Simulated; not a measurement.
# AlBeH₂ (doublet): one geometry, many settings at twist about Al1–Be2 = 60.6°

What do other methods and options give for AlBeH₂ (doublet) at this geometry, and how long do they take?

The runs use an electronic-structure code, Gaussian basis; the settings change from run to run.

12 further runs of the same task are left out: 10 that didn't finish, 2 set aside as unsound or not needed. Runs told in other sessions of the task aren't counted.

### 1 The system

The geometry derives from a PBE0/def2-TZVP stationary point (not a proven minimum). One half is turned about the bond named; the halves are rigid.

4 atoms, charge 0, spin multiplicity 2.

Atoms are counted from 1 here; the program's logs count them from 0.

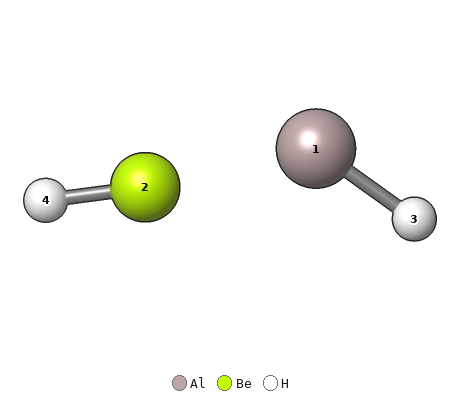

The geometry (aluminium light grey, beryllium green, hydrogen white); atoms are numbered from 1 in the order of the file.

Coordinates:

```xyz
4
AlBeH2
Al    0.0056   -0.0905    0.6122
Be    0.0056    0.1422   -1.6951
H     0.0056    0.9949    1.7918
H    -0.2065    0.1561   -3.0229
```

### 2 BCCD on ROHF/6-31G

The input, in.yaml:

```yaml
crystal:
  periodic: [false, false, false]
  atoms:
    - {symbol: Al, position_ang: [0.005625, -0.090509, 0.612161]}
    - {symbol: Be, position_ang: [0.005625, 0.142245, -1.695055]}
    - {symbol: H, position_ang: [0.005625, 0.994918, 1.791755]}
    - {symbol: H, position_ang: [-0.206500, 0.156066, -3.022899]}
basis:
  gaussian: {orbitals: 6-31G, point_charges: [{charge: 1.00, position_ang: [4.472, -0.873, -0.325]}]}
magnetization: {spin_polarized: false, initial_magnetization: 1}
correlation: {method: bccd, electrons: outside_noble_gas}
scf: {lower_state_search: off}
output: {forces: true}
```

On the command line:

```console
dft run in.yaml --threads 1 --pin off --events-out ev --progress --plain --max-ram 2393MiB
```

Output, shortened:

```text
Functional definition: HF
  name "HF"
  cite "Fock, Z. Phys. 61, 126 (1930) doi:10.1007/BF01340294"
  parent pbe
[...]
327 factors; integrals over basis functions are off by at most 2.0e-4 eV
[...]
mean field -7009.92959475 eV, -257.6101611063 hartree, gradient 1.7e-6 eV, S^2 0.750000; 0 other end points of the search recorded, 0 dependent functions left out
6 core orbitals not correlated: weight in the atoms' cores, before any rotation towards them, 1.000 or more for the frozen orbitals, at most 0.000 for the correlated occupied ones
reference -7009.92959475 eV, -257.6101611063 hartree; 4, 3 occupied and 16, 17 virtual orbitals, 327 factors
second order -1.31074886 eV of doubles, -0.01641054 eV of singles
cycle   1  -1.71002156 eV  change   -3.8e-1 eV  update   6.3e-2
[...]
cycle  22  -1.92526166 eV  change   -1.6e-9 eV  update   2.2e-7
[...]
Total energy: -7011.85485641 eV, -257.6809131672 hartree
Atom 0 at     0.005625    -0.090509     0.612161 Å, force     0.429354    -0.300188    -0.023657 eV/Å
Atom 1 at     0.005625     0.142245    -1.695055 Å, force    -0.482709     0.156735    -0.110885 eV/Å
Atom 2 at     0.005625     0.994918     1.791755 Å, force    -0.155969     0.264757     0.316417 eV/Å
Atom 3 at    -0.206500     0.156066    -3.022899 Å, force     0.209649    -0.066708    -0.209529 eV/Å
Dipole moment:    -0.254921     0.067283     0.006921 e Å
Checks for a lower state left out: starts, cluster_reference, orbital_swaps, neighbouring_geometries, increment
```

It took 0.63 s on 1 thread of INTEL XEON PLATINUM 8581C at 2.30GHz, shared host.

From the report: correlation -1.9253 eV; largest double amplitude 0.04.

### 3 BCCD/6-31G

The input, in.yaml:

```yaml
crystal:
  periodic: [false, false, false]
  atoms:
    - {symbol: Al, position_ang: [0.005625, -0.090509, 0.612161]}
    - {symbol: Be, position_ang: [0.005625, 0.142245, -1.695055]}
    - {symbol: H, position_ang: [0.005625, 0.994918, 1.791755]}
    - {symbol: H, position_ang: [-0.206500, 0.156066, -3.022899]}
basis:
  gaussian: {orbitals: 6-31G}
magnetization: {spin_polarized: true, initial_magnetization: 1}
hamiltonian: {xc: {name: r2SCAN}}
correlation: {method: bccd, electrons: outside_noble_gas}
```

Launched as before.

Output, shortened:

```text
Functional definition: r2SCAN
  name "r2SCAN"
  cite "Furness, Kaplan, Ning, Perdew & Sun, J. Phys. Chem. Lett. 11, 8208 (2020) doi:10.1021/acs.jpclett.0c02405"
  cite "Furness, Kaplan, Ning, Perdew & Sun, J. Phys. Chem. Lett. 11, 9248 (2020) doi:10.1021/acs.jpclett.0c03077"
  parent r2scan
[...]
327 factors; integrals over basis functions are off by at most 2.0e-4 eV
[...]
mean field -7026.36988820 eV, -258.2143307466 hartree, gradient 5.7e-6 eV, S^2 0.759261; 4 other end points of the search recorded, 0 dependent functions left out
6 core orbitals not correlated: weight in the atoms' cores, before any rotation towards them, 1.000 or more for the frozen orbitals, at most 0.000 for the correlated occupied ones
reference -7009.93712121 eV, -257.6104376983 hartree; 4, 3 occupied and 16, 17 virtual orbitals, 327 factors
second order -1.37946753 eV of doubles, -0.08519393 eV of singles
cycle   1  -1.81357552 eV  change   -3.5e-1 eV  update   5.7e-2
[...]
cycle  15  -2.00238868 eV  change    9.0e-7 eV  update   5.6e-6
Total energy: -7011.93950988 eV, -257.6840241249 hartree
```

It took 1.7 s on 1 thread of INTEL XEON PLATINUM 8581C at 2.30GHz, shared host.

From the report: ⟨S²⟩ of the determinant 0.759 (pure doublet: 0.75); correlation -2.0024 eV; largest double amplitude 0.04.

### 4 NEVPT2(7,6)/6-31G

in.yaml, as its differences from that of step 3:

```diff
@@ -9,4 +9,4 @@
   gaussian: {orbitals: 6-31G}
-magnetization: {spin_polarized: true, initial_magnetization: 1}
-hamiltonian: {xc: {name: r2SCAN}}
-correlation: {method: bccd, electrons: outside_noble_gas}
+magnetization: {spin_polarized: false, initial_magnetization: 1}
+correlation: {method: sc_nevpt2, electrons: outside_noble_gas, active_space: {window: {electrons: 7, orbitals: 6}}}
+output: {forces: true}
```

Launched as before.

Output, shortened:

```text
Functional definition: HF
  name "HF"
  cite "Fock, Z. Phys. 61, 126 (1930) doi:10.1007/BF01340294"
  parent pbe
[...]
327 factors; integrals over basis functions are off by at most 2.0e-4 eV
[...]
mean field -7010.07289142 eV, -257.6154271615 hartree, gradient 2.2e-6 eV, S^2 0.750000; 4 other end points of the search recorded, 0 dependent functions left out
reference -7010.07289142 eV, -257.6154271615 hartree; 10, 9 occupied and 16, 17 virtual orbitals, 327 factors
state -7010.87655831 eV, -257.6449613750 hartree
state -7010.87655831 eV, -257.6449613750 hartree; corrected -7011.50138433 eV, -257.6679233079 hartree
[...]
Total energy: -7011.50138433 eV, -257.6679233079 hartree
Atom 0 at     0.005625    -0.090509     0.612161 Å, force     0.032540    -0.430299    -0.225870 eV/Å
Atom 1 at     0.005625     0.142245    -1.695055 Å, force    -0.100270     0.088569     0.162202 eV/Å
Atom 2 at     0.005625     0.994918     1.791755 Å, force     0.017943     0.381395     0.400877 eV/Å
Atom 3 at    -0.206500     0.156066    -3.022899 Å, force     0.049788    -0.039665    -0.337208 eV/Å
Dipole moment:     0.066958     0.007588    -0.032301 e Å
```

Run time: 0.75 s. Hardware: 1 thread of INTEL XEON PLATINUM 8581C at 2.30GHz, shared host.

From the report: 300 determinants; active occupations 2.00, 1.98, 1.97, 1.00, 0.03, 0.02.

### 5 HF (ROHF)/6-31G

in.yaml, as its differences from that of step 4:

```diff
@@ -10,3 +10,4 @@
 magnetization: {spin_polarized: false, initial_magnetization: 1}
-correlation: {method: sc_nevpt2, electrons: outside_noble_gas, active_space: {window: {electrons: 7, orbitals: 6}}}
-output: {forces: true}
+hamiltonian: {xc: hf}
+accuracy: high
+output: {forces: true, orbitals: {seedname: orbitals}}
```

Launched as before.

Output, shortened:

```text
Functional definition: HF
  name "HF"
  cite "Fock, Z. Phys. 61, 126 (1930) doi:10.1007/BF01340294"
  parent pbe
[...]
579 factors; integrals over basis functions are off by at most 3.6e-9 eV
[...]
mean field -7010.07293777 eV, -257.6154288648 hartree, gradient 1.2e-8 eV, S^2 0.750000; 2 other end points of the search recorded, 0 dependent functions left out
[...]
reference -7010.07293777 eV, -257.6154288648 hartree; 10, 9 occupied and 16, 17 virtual orbitals, 579 factors
Total energy: -7010.07293777 eV, -257.6154288648 hartree
Atom 0 at     0.005625    -0.090509     0.612161 Å, force     0.049442    -0.231388     0.095603 eV/Å
Atom 1 at     0.005625     0.142245    -1.695055 Å, force    -0.196517     0.090128    -0.197715 eV/Å
Atom 2 at     0.005625     0.994918     1.791755 Å, force     0.016998     0.163811     0.105022 eV/Å
Atom 3 at    -0.206500     0.156066    -3.022899 Å, force     0.130078    -0.022550    -0.002911 eV/Å
Dipole moment:     0.072945    -0.015118    -0.080094 e Å
```

Wall time 0.45 s (1 thread of INTEL XEON PLATINUM 8581C at 2.30GHz, shared host).

### 6 HF (UHF)/6-31++G**

in.yaml, as its differences from that of step 5:

```diff
@@ -8,6 +8,6 @@
 basis:
-  gaussian: {orbitals: 6-31G}
-magnetization: {spin_polarized: false, initial_magnetization: 1}
+  gaussian: {orbitals: "6-31++G**"}
+magnetization: {spin_polarized: true, initial_magnetization: 1}
 hamiltonian: {xc: hf}
-accuracy: high
+scf: {lower_state_search: full}
 output: {forces: true, orbitals: {seedname: orbitals}}
```

The command is unchanged.

Output, shortened:

```text
Functional definition: HF
  name "HF"
  cite "Fock, Z. Phys. 61, 126 (1930) doi:10.1007/BF01340294"
  parent pbe
[...]
453 factors; integrals over basis functions are off by at most 1.2e-3 eV
[...]
mean field -7010.67500152 eV, -257.6375542996 hartree, gradient 1.9e-5 eV, S^2 0.775779; 4 other end points of the search recorded, 0 dependent functions left out
[...]
reference -7010.67500152 eV, -257.6375542996 hartree; 10, 9 occupied and 44, 45 virtual orbitals, 453 factors
Total energy: -7010.67500152 eV, -257.6375542996 hartree
Atom 0 at     0.005625    -0.090509     0.612161 Å, force     0.036244    -0.110474     0.336463 eV/Å
Atom 1 at     0.005625     0.142245    -1.695055 Å, force    -0.186872     0.166351    -0.271463 eV/Å
Atom 2 at     0.005625     0.994918     1.791755 Å, force     0.021704    -0.000012    -0.121046 eV/Å
Atom 3 at    -0.206500     0.156066    -3.022899 Å, force     0.128923    -0.055865     0.056046 eV/Å
Dipole moment:     0.078803    -0.030884    -0.014485 e Å
```

It took 0.78 s on 1 thread of INTEL XEON PLATINUM 8581C at 2.30GHz, shared host.

From the report: ⟨S²⟩ of the determinant 0.776 (pure doublet: 0.75).

### 7 BCCD(T) on UHF/def2-SVP

in.yaml, as its differences from that of step 6:

```diff
@@ -8,6 +8,5 @@
 basis:
-  gaussian: {orbitals: "6-31++G**"}
+  gaussian: {orbitals: def2-SVP}
 magnetization: {spin_polarized: true, initial_magnetization: 1}
-hamiltonian: {xc: hf}
-scf: {lower_state_search: full}
-output: {forces: true, orbitals: {seedname: orbitals}}
+correlation: {method: bccd_t, electrons: valence}
+output: {forces: true}
```

The command is unchanged.

Output, shortened:

```text
Functional definition: HF
  name "HF"
  cite "Fock, Z. Phys. 61, 126 (1930) doi:10.1007/BF01340294"
  parent pbe
[...]
390 factors; integrals over basis functions are off by at most 6.8e-4 eV
[...]
mean field -7008.45886034 eV, -257.5561126134 hartree, gradient 2.9e-6 eV, S^2 0.770816; 7 other end points of the search recorded, 0 dependent functions left out
determinant -7008.45886034 eV, -257.5561126134 hartree, with singles and doubles -7011.26205899 eV, -257.6591282637 hartree
determinant -7007.66723611 eV, -257.5270209597 hartree, with singles and doubles -7010.60584225 eV, -257.6350127433 hartree
determinant -7005.45338488 eV, -257.4456634275 hartree, with singles and doubles -7008.54075662 eV, -257.5591222462 hartree
determinant -7005.08858991 eV, -257.4322574596 hartree, with singles and doubles -7008.01759950 eV, -257.5398965768 hartree
5 core orbitals not correlated, not the lowest: weight in the atoms' cores, before any rotation towards them, 1.000 or more for the frozen orbitals, at most 0.000 for the correlated occupied ones
reference -7008.45886034 eV, -257.5561126134 hartree; 5, 4 occupied and 27, 28 virtual orbitals, 390 factors
second order -2.07397082 eV of doubles, -0.00000000 eV of singles
cycle   1  -2.80278811 eV  change    4.1e-4 eV  update   3.7e-3
[...]
cycle  17  -2.80126428 eV  change   -1.2e-8 eV  update   2.2e-7
perturbative correction -0.05445387 eV, -0.0020011429 hartree
[...]
Total energy: -7011.31457849 eV, -257.6610583199 hartree
Atom 0 at     0.005625    -0.090509     0.612161 Å, force     0.020460    -0.045526     0.149210 eV/Å
Atom 1 at     0.005625     0.142245    -1.695055 Å, force    -0.148159     0.144710    -0.148835 eV/Å
Atom 2 at     0.005625     0.994918     1.791755 Å, force     0.021477    -0.028388    -0.089739 eV/Å
Atom 3 at    -0.206500     0.156066    -3.022899 Å, force     0.106222    -0.070797     0.089363 eV/Å
Dipole moment:     0.068407    -0.031566    -0.004673 e Å
```

Run time: 2.4 s. Hardware: 1 thread of INTEL XEON PLATINUM 8581C at 2.30GHz, shared host.

From the report: ⟨S²⟩ of the determinant 0.771 (pure doublet: 0.75); correlation -2.8557 eV; largest double amplitude 0.04.

### 8 HF (ROHF)/6-31G

in.yaml, as its differences from that of step 7:

```diff
@@ -8,5 +8,5 @@
 basis:
-  gaussian: {orbitals: def2-SVP}
-magnetization: {spin_polarized: true, initial_magnetization: 1}
-correlation: {method: bccd_t, electrons: valence}
-output: {forces: true}
+  gaussian: {orbitals: 6-31G}
+magnetization: {spin_polarized: false, initial_magnetization: 1}
+hamiltonian: {xc: hf}
+output: {forces: true, orbitals: {seedname: orbitals}}
```

The command is unchanged.

Output, shortened:

```text
Functional definition: HF
  name "HF"
  cite "Fock, Z. Phys. 61, 126 (1930) doi:10.1007/BF01340294"
  parent pbe
[...]
327 factors; integrals over basis functions are off by at most 2.0e-4 eV
[...]
mean field -7010.07289142 eV, -257.6154271615 hartree, gradient 2.3e-5 eV, S^2 0.750000; 2 other end points of the search recorded, 0 dependent functions left out
[...]
reference -7010.07289142 eV, -257.6154271615 hartree; 10, 9 occupied and 16, 17 virtual orbitals, 327 factors
Total energy: -7010.07289142 eV, -257.6154271615 hartree
Atom 0 at     0.005625    -0.090509     0.612161 Å, force     0.049443    -0.231473     0.095525 eV/Å
Atom 1 at     0.005625     0.142245    -1.695055 Å, force    -0.196516     0.090130    -0.197711 eV/Å
Atom 2 at     0.005625     0.994918     1.791755 Å, force     0.016997     0.163895     0.105120 eV/Å
Atom 3 at    -0.206500     0.156066    -3.022899 Å, force     0.130076    -0.022553    -0.002934 eV/Å
Dipole moment:     0.072946    -0.015116    -0.080092 e Å
```

It took 0.24 s on 1 thread of INTEL XEON PLATINUM 8581C at 2.30GHz, shared host.

### 9 MRCISD+Q(relaxed)(1,2)/def2-SVP

in.yaml, as its differences from that of step 8:

```diff
@@ -8,5 +8,4 @@
 basis:
-  gaussian: {orbitals: 6-31G}
+  gaussian: {orbitals: def2-SVP}
 magnetization: {spin_polarized: false, initial_magnetization: 1}
-hamiltonian: {xc: hf}
-output: {forces: true, orbitals: {seedname: orbitals}}
+correlation: {method: fic_mrcisd_q_relaxed, electrons: valence, active_space: {window: {electrons: 1, orbitals: 2}}}
```

Launched as before.

Output, shortened:

```text
Functional definition: HF
  name "HF"
  cite "Fock, Z. Phys. 61, 126 (1930) doi:10.1007/BF01340294"
  parent pbe
[...]
390 factors; integrals over basis functions are off by at most 6.8e-4 eV
[...]
mean field -7008.39485350 eV, -257.5537604055 hartree, gradient 4.2e-6 eV, S^2 0.750000; 4 other end points of the search recorded, 0 dependent functions left out
reference -7008.39485350 eV, -257.5537604055 hartree; 10, 9 occupied and 27, 28 virtual orbitals, 390 factors
state -7008.39485350 eV, -257.5537604055 hartree
contracted CI cycle   1: correlation 0.00000000 eV, 0.0000000000 hartree, residual 1.15e1 eV
contracted CI cycle   2: correlation -2.63181603 eV, -0.0967174551 hartree, residual 1.73e0 eV
contracted CI cycle   3: correlation -2.70933177 eV, -0.0995661059 hartree, residual 5.12e-1 eV
contracted CI cycle   4: correlation -2.71725718 eV, -0.0998573597 hartree, residual 1.97e-1 eV
contracted CI cycle   5: correlation -2.71821716 eV, -0.0998926382 hartree, residual 6.23e-2 eV
contracted CI cycle   6: correlation -2.71834354 eV, -0.0998972825 hartree, residual 2.77e-2 eV
contracted CI cycle   7: correlation -2.71836778 eV, -0.0998981733 hartree, residual 1.12e-2 eV
contracted CI cycle   8: correlation -2.71837105 eV, -0.0998982934 hartree, residual 3.96e-3 eV
contracted CI cycle   9: correlation -2.71837143 eV, -0.0998983075 hartree, residual 1.26e-3 eV
contracted CI cycle  10: correlation -2.71837147 eV, -0.0998983090 hartree, residual 4.15e-4 eV
state -7008.39485350 eV, -257.5537604055 hartree; corrected -7011.33887817 eV, -257.6619513165 hartree
WARN: 1 active orbitals are nearly empty or full. The corrections depend on them more than the energy does, and are more stable in an active space without them
Total energy: -7011.33887817 eV, -257.6619513165 hartree
```

It took 0.57 s on 1 thread of INTEL XEON PLATINUM 8581C at 2.30GHz, shared host.

From the report: 2 determinants; active occupations 1.00, 0.00. The report marks this result as in doubt.

### 10 CISD/6-31++G**

in.yaml, as its differences from that of step 9:

```diff
@@ -8,4 +8,7 @@
 basis:
-  gaussian: {orbitals: def2-SVP}
+  gaussian: {orbitals: "6-31++G**", point_charges: [{charge: -1.00, position_ang: [3.018, 0.809, -0.615]}]}
 magnetization: {spin_polarized: false, initial_magnetization: 1}
-correlation: {method: fic_mrcisd_q_relaxed, electrons: valence, active_space: {window: {electrons: 1, orbitals: 2}}}
+correlation: {active_space: {ras: {orbitals: [3, 1, 44], electrons: 7, max_holes: 2, max_particles: 2}, fixed_orbitals: true}}
+accuracy: high
+scf: {lower_state_search: full}
+output: {forces: true}
```

Same command.

Output, shortened:

```text
Functional definition: HF
  name "HF"
  cite "Fock, Z. Phys. 61, 126 (1930) doi:10.1007/BF01340294"
  parent pbe
[...]
979 factors; integrals over basis functions are off by at most 3.5e-9 eV
[...]
mean field -7011.53583162 eV, -257.6691892222 hartree, gradient 7.4e-8 eV, S^2 0.750000; 5 other end points of the search recorded, 0 dependent functions left out
reference -7011.53583162 eV, -257.6691892222 hartree; 10, 9 occupied and 44, 45 virtual orbitals, 979 factors
state -7014.37977059 eV, -257.7737020517 hartree
[...]
Total energy: -7014.37977059 eV, -257.7737020517 hartree
Atom 0 at     0.005625    -0.090509     0.612161 Å, force     0.592617     0.066394    -0.255056 eV/Å
Atom 1 at     0.005625     0.142245    -1.695055 Å, force     0.267575     0.222117     0.230944 eV/Å
Atom 2 at     0.005625     0.994918     1.791755 Å, force    -0.153950     0.029992     0.003923 eV/Å
Atom 3 at    -0.206500     0.156066    -3.022899 Å, force     0.000561    -0.067916    -0.001722 eV/Å
Dipole moment:     0.463671     0.114615    -0.146681 e Å
```

It took 4.8 s on 1 thread of INTEL XEON PLATINUM 8581C at 2.30GHz, shared host; peak memory 0.36 GiB.

From the report: 47,040 determinants.

### 11 The runs in one table

Where basis and cores are those of an earlier FCI/6-31G run (-7012.0332 eV), and the records show the same count of frozen orbitals and kind of state, the miss against it is given; a blank cell means that this couldn't be shown. † marks a result that the program doubts.

```csv
level,correlated,functions,energy (eV),from FCI (meV),time
BCCD on ROHF/6-31G (beside a point charge),outside noble gas,26,-7011.8549,,0.63 s
BCCD/6-31G (on r2SCAN orbitals),outside noble gas,26,-7011.9395,93.7,1.7 s
"NEVPT2(7,6)/6-31G",outside noble gas,26,-7011.5014,531.8,0.75 s
HF (ROHF)/6-31G,,26,-7010.0729,1960.2,0.45 s
HF (UHF)/6-31++G**,,54,-7010.6750,,0.78 s
BCCD(T) on UHF/def2-SVP,valence,37,-7011.3146,,2.4 s
HF (ROHF)/6-31G,,26,-7010.0729,1960.3,0.24 s
"MRCISD+Q(relaxed)(1,2)/def2-SVP †",valence,37,-7011.3389,,0.57 s
CISD/6-31++G** (beside a point charge),outside noble gas,54,-7014.3798,,4.8 s
```

### 12 Summary of results

```
quantity                                          value
    runs                                              9
quickest                        HF (ROHF)/6-31G, 0.24 s
 slowest  CISD/6-31++G** (beside a point charge), 4.8 s
```

What this shows: Total energies in different bases, with other cores or another treatment of relativity can't be set against each other. CISD/6-31++G** (beside a point charge) took 20 times as long as HF (ROHF)/6-31G; the jobs differ in more than the method. Among the correlated runs with a miss given, it spans +94 to +532 meV. Hartree-Fock, CASSCF and CASCI lack dynamic correlation by design. Cores frozen from Kohn-Sham orbitals shift the total energy.

Hardware used for the timed runs behind this: one thread of Intel Xeon Platinum 8581C. The machines were shared with other jobs. The program was a development build.
